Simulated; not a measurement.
# Direct or indirect: BeSe (F-43m)

```cif
data_structure
_symmetry_space_group_name_H-M 'P 1'
_symmetry_Int_Tables_number 1
_cell_length_a 3.5850
_cell_length_b 3.5850
_cell_length_c 3.5850
_cell_angle_alpha 60.000
_cell_angle_beta 60.000
_cell_angle_gamma 60.000
_cell_volume 32.58
loop_
_atom_site_label
_atom_site_type_symbol
_atom_site_fract_x
_atom_site_fract_y
_atom_site_fract_z
_atom_site_occupancy
Se1 Se 0.75000 0.75000 0.75000 1
Be1 Be 0.00000 0.00000 0.00000 1
```

Method: PBE, independent particles, without spin-orbit coupling, line width 0.15 eV (Gaussian). The band structure gives a fundamental gap of 2.54 eV. The spectrum of vertical transitions near the edge:

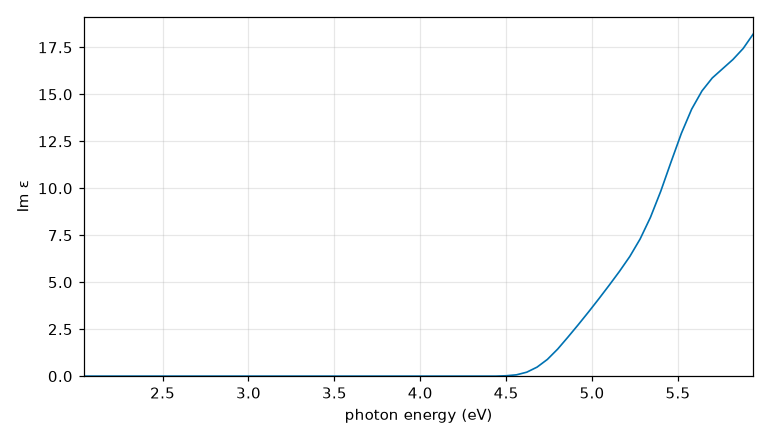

Q: Is the gap direct or indirect, and about where do vertical transitions set in?

A: Indirect, by the band path, whose least direct gap is 4.69 eV. The curves fit this: they stay near zero above 2.54 eV and rise only from about 4.7 eV, though a forbidden direct transition would look alike. Lines are broadened by 0.15 eV, which spreads the edge, and phonons, which would give weak absorption from the fundamental gap up, are left out.

Wall times of the underlying runs (PBE, BeSe, 2 atoms, k-mesh 8×8×8, cutoff 420 eV), all on 4 threads of Arm Neoverse V1, shared host:

| run | dense mesh | wall time |
| --- | --- | --- |
| SCF and bands | – | 1.1 s |
| SCF and optical response | 10×10×10 | 6.6 s |

[Logs are printed without paths, hosts, clocks, repeated set-up lines and the standing remarks that a program may print on its own settings, such as how far it seeks lower states.]
